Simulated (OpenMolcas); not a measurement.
**Ir⁴⁺ among point charges: CASSCF and CASPT2 levels and susceptibility**

How does a field of 4 point charges split the states of Ir⁴⁺, and what χT follows?

Method: state-averaged CASSCF and CASPT2, spin-orbit coupling by RASSI with atomic mean-field integrals. Code: OpenMolcas 26.06.

**1. The system**

* Species: Ir⁴⁺ (iridium, Z = 77, 73 electrons)
* Basis: ANO-RCC-VDZP [7s6p4d2f], 59 functions
* Scalar Hamiltonian: DKH2, point nucleus
* Inactive shells: 1s 2s 2p 3s 3p 3d 4s 4p 4d 4f 5s 5p
* Active space: 5 electrons in 5 orbitals (5d)
* Some configurations of this space: 5d⁵
* Orbitals: optimised for each spin and parity, averaged over all roots

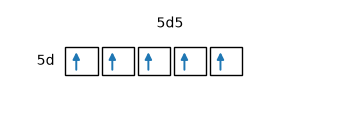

Occupation of the outer shells (arrows by Hund's rule).

The ion sits among 4 point charges of -2 e arranged as a tetrahedron (Td), 2.31 Å from the ion.

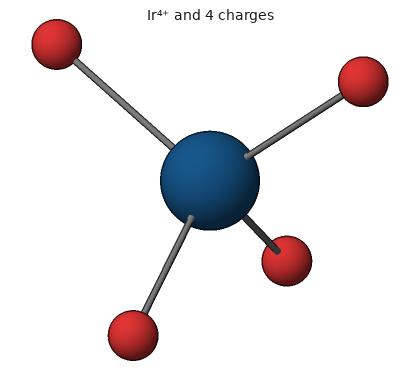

The ion and the point charges (red).

Each step is its own input file, run in one work folder so that later steps find the files of earlier ones. Labels, J, g values, rates, χT and fits are worked out afterwards by a script from the matrices that RASSI stores.

**2. Basis and integrals**

Input file a.inp:

```
&GATEWAY
Coord
1

Ir 0.0 0.0 0.0
Basis=ANO-RCC-VDZP
Group=NoSym
NoMove
AngMom=0.0 0.0 0.0
AMFI
XField
4 Angstrom 0
1.333679 1.333679 1.333679 -2.000000
1.333679 -1.333679 -1.333679 -2.000000
-1.333679 1.333679 -1.333679 -2.000000
-1.333679 -1.333679 1.333679 -2.000000
&SEWARD
```

Run with:

```
$ OMP_NUM_THREADS=1 MOLCAS_MEM=1689 MOLCAS_PROJECT=a pymolcas a.inp > a.log
```

The program printed:

```text
Basis set label: IR.ANO-RCC...7S6P4D2F.

      Electronic valence basis set:
      ------------------
      Associated Effective Charge  77.000000 au
      Associated Actual Charge     77.000000 au
      Nuclear Model: Point charge

      Shell  nPrim  nBasis  Cartesian Spherical Contaminant
         s      24       7        X
         p      21       6        X
         d      15       4                 X
         f      11       2                 X
                  Relativistic Douglas-Kroll-Hess integrals:
                    - DKH order of Hamiltonian: 2
                    - DKH order of Properties : 0
                  Atomic mean-field integrals
```

**3. Reference wave functions, sextets, 1 root**

Input file a.inp:

```
&RASSCF
FileOrb=start.orb
Symmetry=1
Spin=6
nActEl=5 0 0
Inactive=34
Ras2=5
CIRoot=1 1 1
SDav=1
CIMx=300
Iter=120 100
PrWF=0.3
OrbListing=Nothing
MaxOrb=0
>>> COPY $Project.JobIph JOB001
```

start.orb holds the contracted functions of the basis, ordered by shell, or the orbitals of the step before.

The program printed:

```text
Wave function specifications:
      -----------------------------

      Number of closed shell electrons          68
      Number of electrons in active shells       5
      Max number of holes in RAS1 space          0
      Max nr of electrons in RAS3 space          0
      Number of inactive orbitals               34
      Number of active orbitals                  5
      Number of secondary orbitals              20
      Spin quantum number                      2.5
      State symmetry                             1
Orbital specifications:
      -----------------------

      Symmetry species                           1
                                                 a
      Frozen orbitals                            0
      Inactive orbitals                         34
      Active orbitals                            5
      RAS1 orbitals                              0
      RAS2 orbitals                              5
      RAS3 orbitals                              0
      Secondary orbitals                        20
      Deleted orbitals                           0
      Number of basis functions                 59
      Number of CSFs                             1
      Number of root(s) required                 1
      Iter CI   SX   CI       RASSCF       Energy    max ROT     max BLB   max BLB  Level Ln srch  Step   QN
          iter iter root      energy       change     param      element    value   shift minimum  type update
 Nr of preliminary CI iterations:   1
      Total energies have been shifted. Add               -17000.00 au
        1   1    7    1  -814.27632720    0.00E+00   1.97E-01*  36  49 1  3.51E-01*  0.00   0.00    SX    NO
        2   1    7    1  -814.62786496   -3.52E-01*  1.69E-02   33  46 1  1.47E-01*  0.00   0.00    SX    NO
        3   1    6    1  -814.64435988   -1.65E-02*  1.63E-02   25  54 1  4.72E-02*  0.00   0.00    SX    NO
        4   1    6    1  -814.64664635   -2.29E-03*  7.71E-03   33  46 1  2.17E-02*  0.00   0.00    SX    NO
        5   1    6    1  -814.64715608   -5.10E-04*  2.58E-03   25  54 1  1.03E-02*  0.00   0.67    QN   YES
        6   1    5    1  -814.64731484   -1.59E-04*  4.89E-05   25  54 1  1.78E-04*  0.00   1.02    QN   YES
        7   1    3    1  -814.64731488   -4.35E-08* -3.02E-06   32  45 1  8.53E-06   0.00   1.02    QN   YES
        8   1    3    1  -814.64731488   -2.66E-10   9.33E-07   32  36 1 -1.74E-06   0.00   1.17    QN   YES
      Convergence after  8 iterations
        9   1    3    1  -814.64731488    1.09E-11   9.33E-07   34  35 1 -1.92E-07   0.00   1.17    QN   YES
      Natural orbitals and occupation numbers for root  1
      sym 1:   1.000000   1.000000   1.000000   1.000000   1.000000
::    RASSCF root number  1 Total energy: -17814.64731488
```

**4. CASSCF: quartets, 24 roots**

Input file a.inp:

```
&RASSCF
FileOrb=start.orb
Symmetry=1
Spin=4
nActEl=5 0 0
Inactive=34
Ras2=5
CIRoot=24 24 1
SDav=24
CIMx=300
Iter=120 100
PrWF=0.3
OrbListing=Nothing
MaxOrb=0
>>> COPY $Project.JobIph JOB002
```

Run with:

```
$ OMP_NUM_THREADS=1 MOLCAS_MEM=1689 MOLCAS_PROJECT=a pymolcas a.inp > a.log
```

The program printed, cut to the lines that bear on the results:

```text
[...]
      Number of active orbitals                  5
[...]
      Spin quantum number                      1.5
[...]
      Active orbitals                            5
[...]
      Number of CSFs                            24
      Number of root(s) required                24
[...]
      Convergence after  7 iterations
[...]
      Natural orbitals and occupation numbers for root  1
      sym 1:   0.649194   1.356083   0.781357   0.997797   1.215569
      Natural orbitals and occupation numbers for root  2
      sym 1:   0.820823   0.995445   1.394596   0.612153   1.176982
      Natural orbitals and occupation numbers for root  3
      sym 1:   1.459206   0.551439   1.111820   0.985468   0.892067
::    RASSCF root number  1 Total energy: -17814.52324088
::    RASSCF root number  2 Total energy: -17814.52324088
::    RASSCF root number  3 Total energy: -17814.52324088
[...]
::    RASSCF root number 21 Total energy: -17814.43660101
::    RASSCF root number 22 Total energy: -17814.43619307
::    RASSCF root number 23 Total energy: -17814.43619307
::    RASSCF root number 24 Total energy: -17814.43619307
```

**5. CASSCF: doublets, 75 roots**

Input file a.inp:

```
&RASSCF
FileOrb=start.orb
Symmetry=1
Spin=2
nActEl=5 0 0
Inactive=34
Ras2=5
CIRoot=75 75 1
SDav=75
CIMx=300
Iter=120 100
PrWF=0.3
OrbListing=Nothing
MaxOrb=0
>>> COPY $Project.JobIph JOB003
```

The program printed, cut to the lines that bear on the results:

```text
[...]
      Number of active orbitals                  5
[...]
      Spin quantum number                      0.5
[...]
      Active orbitals                            5
[...]
      Number of CSFs                            75
      Number of root(s) required                75
[...]
      Convergence after  7 iterations
[...]
      Natural orbitals and occupation numbers for root  1
      sym 1:   0.617128   1.420728   0.973817   0.601002   1.387326
      Natural orbitals and occupation numbers for root  2
      sym 1:   0.993414   1.414056   0.596598   0.591445   1.404486
      Natural orbitals and occupation numbers for root  3
      sym 1:   0.593289   1.415504   0.605502   0.986269   1.399436
::    RASSCF root number  1 Total energy: -17814.46878913
::    RASSCF root number  2 Total energy: -17814.46878913
::    RASSCF root number  3 Total energy: -17814.46878913
[...]
::    RASSCF root number 27 Total energy: -17814.42467753
::    RASSCF root number 28 Total energy: -17814.42467753
::    RASSCF root number 29 Total energy: -17814.42414994
::    RASSCF root number 30 Total energy: -17814.42414994
```

**6. RASSI: spin-orbit coupling between the states**

Input file a.inp:

```
&RASSI
NrOfJobIphs=3 1 24 75
1
1 2 3 4 5 6 7 8 9 10 11 12 13 14 15 16 17 18 19 20 21 22 23 24
1 2 3 4 5 6 7 8 9 10 11 12 13 14 15 16 17 18 19 20 21 22 23 24 25 26 27
28 29 30 31 32 33 34 35 36 37 38 39 40 41 42 43 44 45 46 47 48 49 50 51
52 53 54 55 56 57 58 59 60 61 62 63 64 65 66 67 68 69 70 71 72 73 74 75
IphNames
JOB001
JOB002
JOB003
EJob
SpinOrbit
DIPRint=1.0
SOCoupling=1000.0
Subsets=2
Property=9
'ANGMOM' 1 'ANGMOM' 2 'ANGMOM' 3 'MLTPL  1' 1 'MLTPL  1' 2 'MLTPL  1' 3
'AMFI' 1 'AMFI' 2 'AMFI' 3
SOProperty=3
'ANGMOM' 1 'ANGMOM' 2 'ANGMOM' 3
```

The program printed:

```text
SPIN-FREE ENERGIES:
  (Shifted by EMIN (a.u.) =     -17814.6473148831)

 SF State       Relative EMIN(au)   Rel lowest level(eV)    D:o, cm**(-1)      L_eff

     1             0.0000000000        0.0000000000              0.0000         0.0
     2             0.1240740012        3.3762255708          27231.0957         3.8
     3             0.1240740012        3.3762255708          27231.0957         3.8
     4             0.1240740012        3.3762255708          27231.0957         3.8
     5             0.1263471199        3.4380802805          27729.9876         4.0
     6             0.1263471199        3.4380802805          27729.9876         4.0
     7             0.1263471199        3.4380802805          27729.9876         4.0
     8             0.1265753196        3.4442899122          27780.0716         4.0
     9             0.1268486673        3.4517280805          27840.0645         4.0
    10             0.1268486673        3.4517280805          27840.0645         4.0
    11             0.1508685307        4.1053418610          33111.8152         1.5
    12             0.1508685307        4.1053418610          33111.8152         1.5
    13             0.1508685307        4.1053418610          33111.8152         1.5
    14             0.1548058492        4.2124817549          33975.9567         2.0
    15             0.1548058492        4.2124817549          33975.9567         2.0
    16             0.1548058492        4.2124817549          33975.9567         2.0
    17             0.1555712439        4.2333092076          34143.9414         2.0
    18             0.1555712439        4.2333092076          34143.9414         2.0
    26             0.1785257578        4.8579333491          39181.8749         5.8
    27             0.1785257578        4.8579333491          39181.8749         5.8
    28             0.1785257578        4.8579333491          39181.8749         5.8
    29             0.1799922921        4.8978397821          39503.7420         5.9
    30             0.1801149826        4.9011783611          39530.6694         5.9
    31             0.1801149826        4.9011783611          39530.6694         5.9
    32             0.1801149826        4.9011783611          39530.6694         5.9
    33             0.1811433366        4.9291612982          39756.3670         5.9
    34             0.1811433366        4.9291612982          39756.3670         5.9
    35             0.1811433366        4.9291612982          39756.3670         5.9
    36             0.1816828855        4.9438431711          39874.7843         6.0
    37             0.1816828855        4.9438431711          39874.7843         6.0
    38             0.1817316579        4.9451703360          39885.4886         6.0
    39             0.2009065056        5.4669445233          44093.8813         2.7
    40             0.2009065056        5.4669445233          44093.8813         2.7
    41             0.2009065056        5.4669445233          44093.8813         2.7
    42             0.2059082831        5.6030498224          45191.6445         2.3
    43             0.2059082831        5.6030498224          45191.6445         2.3
    19             0.2093394644        5.6964170220          45944.7018         3.0
    20             0.2107138691        5.7338164792          46246.3487         3.0
    21             0.2107138691        5.7338164792          46246.3487         3.0
    22             0.2107138691        5.7338164792          46246.3487         3.0
Eigenvalues of complex Hamiltonian:
   -----------------------------------
  (Shifted by EMIN (a.u.) =     -17814.6473148831)

 SO State       Relative EMIN(au)   Rel lowest level(eV)    D:o, cm**(-1)     J-value

     1            -0.0184554170        0.0000000000              0.0000         1.7
     2            -0.0184554170        0.0000000000              0.0000         1.9
     3            -0.0184554170        0.0000000000              0.0000         2.3
     4            -0.0184554170        0.0000000000              0.0000         1.9
     5            -0.0183775994        0.0021175258             17.0790         2.0
     6            -0.0183775994        0.0021175258             17.0790         2.0
     7             0.0769559215        2.5962747844          20940.3683         1.7
     8             0.0769559215        2.5962747843          20940.3683         2.2
     9             0.0769559215        2.5962747843          20940.3683         2.2
    10             0.0769559215        2.5962747844          20940.3683         1.8
    11             0.0831053309        2.7636087393          22290.0077         2.0
    12             0.0831053309        2.7636087393          22290.0077         2.0
    13             0.1027662054        3.2986083897          26605.0709         2.8
    14             0.1027662054        3.2986083897          26605.0709         2.8
    15             0.1032837736        3.3126921378          26718.6640         2.6
    16             0.1032837736        3.3126921379          26718.6640         2.8
    17             0.1032837736        3.3126921378          26718.6640         2.6
    18             0.1032837736        3.3126921379          26718.6640         2.8
    19             0.1044586784        3.3446629254          26976.5258         2.6
    20             0.1044586784        3.3446629254          26976.5258         2.6
    21             0.1070501411        3.4151802178          27545.2861         3.6
    22             0.1070501411        3.4151802179          27545.2861         3.4
    23             0.1070501411        3.4151802179          27545.2861         3.4
    24             0.1070501411        3.4151802178          27545.2861         3.6
    25             0.1081787246        3.4458905391          27792.9815         3.7
    26             0.1081787246        3.4458905391          27792.9815         3.7
    27             0.1087689762        3.4619521032          27922.5268         4.2
    28             0.1087689762        3.4619521032          27922.5268         4.2
    29             0.1087689762        3.4619521032          27922.5268         4.2
    30             0.1087689762        3.4619521032          27922.5268         4.2
    31             0.1088751063        3.4648400507          27945.8197         4.4
    32             0.1088751063        3.4648400507          27945.8197         4.4
    33             0.1117963673        3.5443316113          28586.9623         3.1
    34             0.1117963673        3.5443316114          28586.9623         3.3
    35             0.1117963673        3.5443316114          28586.9623         3.3
    36             0.1117963673        3.5443316113          28586.9623         3.1
    37             0.1121812936        3.5548059919          28671.4439         3.5
    38             0.1121812936        3.5548059919          28671.4439         3.5
    39             0.1132636732        3.5842590407          28908.9988         3.1
    40             0.1132636732        3.5842590407          28908.9988         3.1
    41             0.1144941128        3.6177410073          29179.0490         3.0
Weights of the five most important spin-orbit-free states for each spin-orbit state.

 SO State  Total energy (au)           Spin-free states, spin, and weights
 -------------------------------------------------------------------------------------------------------
    1        -0.018455       1 2.5  0.8712   12 1.5  0.0414   13 1.5  0.0303   11 1.5  0.0260    4 1.5  0.0062
    2        -0.018455       1 2.5  0.8712   11 1.5  0.0341   12 1.5  0.0325   13 1.5  0.0311    4 1.5  0.0055
    3        -0.018455       1 2.5  0.8712   13 1.5  0.0380   11 1.5  0.0317   12 1.5  0.0279    2 1.5  0.0057
    4        -0.018455       1 2.5  0.8712   11 1.5  0.0383   13 1.5  0.0309   12 1.5  0.0284    3 1.5  0.0058
    5        -0.018378       1 2.5  0.8734   11 1.5  0.0327   13 1.5  0.0327   12 1.5  0.0327    4 1.5  0.0046
    6        -0.018378       1 2.5  0.8734   12 1.5  0.0327   13 1.5  0.0327   11 1.5  0.0327    4 1.5  0.0046
    7         0.076956       4 1.5  0.0919    2 1.5  0.0584    3 1.5  0.0525   41 0.5  0.0507   45 0.5  0.0495
    8         0.076956       3 1.5  0.0827    2 1.5  0.0768   39 0.5  0.0510   44 0.5  0.0466    1 2.5  0.0455
    9         0.076956       3 1.5  0.0785    2 1.5  0.0779   40 0.5  0.0478    4 1.5  0.0464   46 0.5  0.0457
   10         0.076956       4 1.5  0.0888    2 1.5  0.0573    3 1.5  0.0567   45 0.5  0.0550   41 0.5  0.0519
   11         0.083105      47 0.5  0.0771    6 1.5  0.0727    7 1.5  0.0727    5 1.5  0.0727   18 1.5  0.0592
   12         0.083105      47 0.5  0.0771    6 1.5  0.0727    7 1.5  0.0727    5 1.5  0.0727   17 1.5  0.0592
```

Time for these steps: 27 s (1 thread of Arm Neoverse V1, shared host).

Spin-free states, with their symmetry labels:

| state | degeneracy | E (cm-1) | free-ion L (%) |
| --- | --- | --- | --- |
| 6A1 | 1 | 0 | S (100) |
| 4T1 | 3 | 27231 | G (90) |
| 4T2 | 3 | 27730 | G (99) |
| 4A1 | 1 | 27780 | G (100) |
| 4E | 2 | 27840 | G (100) |
| 4T1 | 3 | 33112 | P (91) |
| 4T2 | 3 | 33976 | D (99) |
| 4E | 2 | 34144 | D (100) |
| 2T2 | 3 | 39182 | I (91) |
| 2A2 | 1 | 39504 | I (94) |
| 2T1 | 3 | 39531 | I (96) |
| 2T2 | 3 | 39756 | I (97) |
| 2E | 2 | 39875 | I (99) |
| 2A1 | 1 | 39885 | I (100) |
| 2T2 | 3 | 44094 | D (65) |
| 2E | 2 | 45192 | D (92) |
| 4A2 | 1 | 45945 | F (100) |
| 4T1 | 3 | 46246 | F (100) |
| 2T1 | 3 | 46289 | F (91) |
| 4T2 | 3 | 46336 | F (98) |
| 2A2 | 1 | 46733 | F (94) |
| 2T2 | 3 | 47067 | F (55) |
| 2T1 | 3 | 48863 | H (81) |
| 2E | 2 | 48979 | H (54) |

With spin-orbit coupling:

| E (cm-1) | Degeneracy | Label | 2S+1 | g |
| --- | --- | --- | --- | --- |
| 0.0 | 4 | Γ8 | 6 |  |
| 17.1 | 2 | Γ7 | 6 | 3.24 3.24 3.24 |
| 20940 | 4 | Γ8 | 4 |  |
| 22290 | 2 | Γ7 | 4 | 1.59 1.59 1.59 |
| 26605 | 2 | Γ6 | 4 | 2.03 2.03 2.03 |
| 26719 | 4 | Γ8 | 4 |  |
| 26977 | 2 | Γ7 | 4 | 1.18 1.18 1.18 |
| 27545 | 4 | Γ8 | 4 |  |
| 27793 | 2 | Γ7 | 4 | 2.16 2.16 2.16 |
| 27923 | 4 | Γ8 | 4 |  |
| 27946 | 2 | Γ6 | 4 | 4.27 4.27 4.27 |
| 28587 | 4 | Γ8 | 4 |  |
| 28671 | 2 | Γ6 | 4 | 3.54 3.54 3.54 |
| 28909 | 2 | Γ7 | 4 | 2.17 2.17 2.17 |
| 29179 | 4 | Γ8 | 4 |  |
| 29348 | 4 | Γ8 | 4 |  |
| 29973 | 4 | Γ8 | 4 |  |
| 32301 | 2 | Γ6 | 4 | 1.86 1.86 1.86 |
| 34677 | 2 | Γ7 | 4 | 3.94 3.94 3.94 |
| 35602 | 4 | Γ8 | 4 |  |
| 36141 | 2 | Γ6 | 4 | 3.05 3.05 3.05 |
| 38047 | 4 | Γ8 | 4 |  |
| 38098 | 2 | Γ7 | 4 | 2.15 2.15 2.15 |
| 39623 | 4 | Γ8 | 2 |  |

The table of states holds 24 of 43 computed; the rest, higher up, is left out. Principal g values are given for doublets only; a zero marks a field direction without first-order Zeeman splitting.

Powder χT (cm³ K/mol): 2.82 at 2 K, 3.19 at 5 K, 3.62 at 10 K, 3.94 at 20 K, 4.10 at 50 K, 4.13 at 100 K, 4.14 at 150 K, 4.14 at 200 K, 4.14 at 250 K, 4.14 at 300 K.

A ligand-field fit to the states below 45000 cm-1 gives 10Dq = -1940 cm-1, B = 907 cm-1 and C = 3738 cm-1 (C/B = 4.12), with a deviation of 26 cm-1.

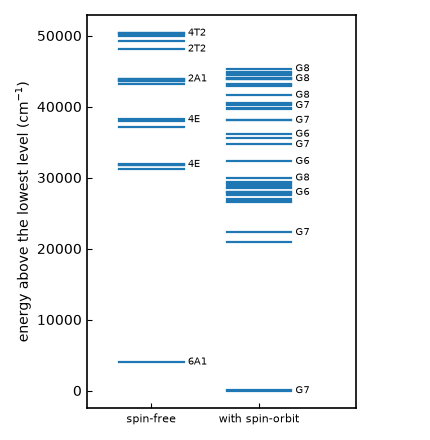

The states in the field without (left) and with (right) spin-orbit coupling.

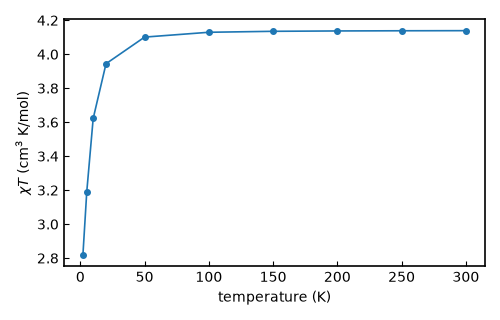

χT against temperature.

Orbitals of the lowest block (energies include the constant potential of the surroundings):

| shell | space | energy (hartree) | mean occupation | ⟨r²⟩ (bohr²) |
| --- | --- | --- | --- | --- |
| 1s | inactive | -2806.1203 | 2.000 | 0.000388 |
| 2s | inactive | -496.5744 | 2.000 | 0.00633 |
| 2p | inactive | -433.4420 | 6.000 | 0.00529 |
| 3s | inactive | -118.4869 | 2.000 | 0.0413 |
| 3p | inactive | -99.5819 | 6.000 | 0.0421 |
| 3d | inactive | -77.7617 | 10.000 | 0.0352 |
| 4s | inactive | -26.4692 | 2.000 | 0.203 |
| 4p | inactive | -20.1235 | 6.000 | 0.229 |
| 4d | inactive | -11.9758 | 10.000 | 0.264 |
| 4f | inactive | -2.9150 | 14.000 | 0.341 |
| 5s | inactive | -4.0983 | 2.000 | 1.10 |
| 5p | inactive | -2.3145 | 6.000 | 1.42 |
| 5d | RAS2 |  | 5.000 | 2.49 |

(Continued in part 2 of 2.)
